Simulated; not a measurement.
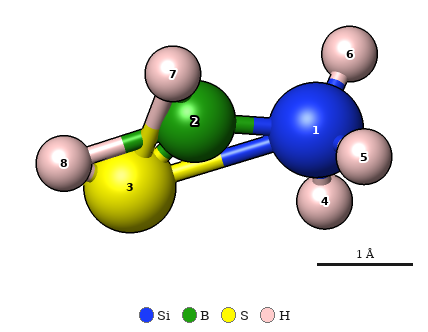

**Figure 1.** The structure as given in the input (ball-and-stick view, seen at a tilt; atoms are numbered from 1 in the order of the input).

Single-point calculation, with input and output: BSiH$_{5}$S

System: BSiH$_{5}$S.
Method: RKS r2SCANh-d4/def2-SVP.

Some settings of this run were made unusual or wrong on purpose. The geometry was changed on purpose from one at this level: PBE0-D4/def2-TZVP. Figures and captions count atoms from 1; the log counts them from 0 in places.

Input file:
```yaml
crystal:
  periodic: [false, false, false]
  atoms:
    - {symbol: Si, position_ang: [-0.374781, 0.605408, -0.408206]}
    - {symbol: B, position_ang: [0.314796, -0.187088, 0.362664]}
    - {symbol: S, position_ang: [0.255169, -1.212217, 0.300679]}
    - {symbol: H, position_ang: [-0.915505, 0.035125, -0.929110]}
    - {symbol: H, position_ang: [0.167295, 1.025172, -1.087854]}
    - {symbol: H, position_ang: [-0.877276, 1.246275, 0.087144]}
    - {symbol: H, position_ang: [0.914190, 0.127756, 0.768714]}
    - {symbol: H, position_ang: [0.889448, -1.436892, 0.811843]}
basis:
  gaussian: {orbitals: def2-SVP}
hamiltonian: {xc: {name: r2SCANh}, dispersion: d4}
output: {forces: true}
```

Hardware: 2 threads of Arm Neoverse V1, 23 GiB of memory available, shared host.

Launched with:
```bash
dft run in.yaml --threads 2 --pin off --events-out ev --progress --plain --max-ram 4352MiB
```

Log:
```
Functional definition: r2SCANh
  name "r2SCANh"
  cite "Bursch, Neugebauer, Ehlert & Grimme, J. Chem. Phys. 156, 134105 (2022) doi:10.1063/5.0086040"
  cite "Furness, Kaplan, Ning, Perdew & Sun, J. Phys. Chem. Lett. 11, 8208 (2020) doi:10.1021/acs.jpclett.0c02405"
  cite "Furness, Kaplan, Ning, Perdew & Sun, J. Phys. Chem. Lett. 11, 9248 (2020) doi:10.1021/acs.jpclett.0c03077"
  parent r2scan
  parameter a = 0.1
  parameter k0 = 0.174
  parameter k1 = 0.065
  parameter a1 = 4.9479
  exchange = (1 - a)*r2scan_x(k0 = k0, k1 = k1, a1 = a1) + a*exact_x
  correlation = r2scan_c
723 factors; integrals over basis functions are off by at most 4.0e-4 eV
mean field evaluation 1: about -19375.8812 eV, gradient 7.6e1 eV
mean field evaluation 2: about -19364.4965 eV, gradient 1.0e2 eV
mean field evaluation 4: about -19390.9068 eV, gradient 2.2e0 eV
mean field evaluation 8: about -19390.9686 eV, gradient 1.2e-1 eV
mean field evaluation 16: about -19390.9686 eV, gradient 1.2e-5 eV
mean field -19390.96862005 eV, -712.6049531161 hartree, gradient 1.2e-5 eV, S^2 0.000000; 0 other end points of the search recorded, 0 dependent functions left out
the calculation of the forces begins
reference -19390.96862775 eV, -712.6049533991 hartree; 20, 20 occupied and 55, 55 virtual orbitals, 723 factors
Total energy: -19391.00895633 eV, -712.6064354473 hartree
Atom 0 at    -0.374781     0.605408    -0.408206 Å, force    -2.063864    11.672154    -0.257590 eV/Å
Atom 1 at     0.314796    -0.187088     0.362664 Å, force     9.450663    90.854522    17.394458 eV/Å
Atom 2 at     0.255169    -1.212217     0.300679 Å, force   -48.539810  -113.371522   -39.837610 eV/Å
Atom 3 at    -0.915505     0.035125    -0.929110 Å, force   -23.156990   -22.150642   -21.460948 eV/Å
Atom 4 at     0.167295     1.025172    -1.087854 Å, force    19.500640    15.430575   -23.852548 eV/Å
Atom 5 at    -0.877276     1.246275     0.087144 Å, force   -19.552352    24.860620    18.268472 eV/Å
Atom 6 at     0.914190     0.127756     0.768714 Å, force    20.464121    12.653841    14.460404 eV/Å
Atom 7 at     0.889448    -1.436892     0.811843 Å, force    43.897591   -19.949548    35.285362 eV/Å
Dipole moment:     0.304786    -0.176044     0.291354 e Å
```

What the run reported:

- outcome: converged
- total energy: −19391.0090 eV
- mean-field energy: −19390.9686 eV
- dispersion energy: −0.0403 eV
- SCF solution under orbital rotations: stable
- largest force (length of the vector): 129.600 eV/Å
- dipole moment: 2.19 D
- wall time: 2.5 s (CPU time 4.5 s)
- peak memory: 0.35 GiB

What went wrong:

A setting was made wrong on purpose: squeeze. The program still converged; that alone doesn't make its numbers results for the intended system.
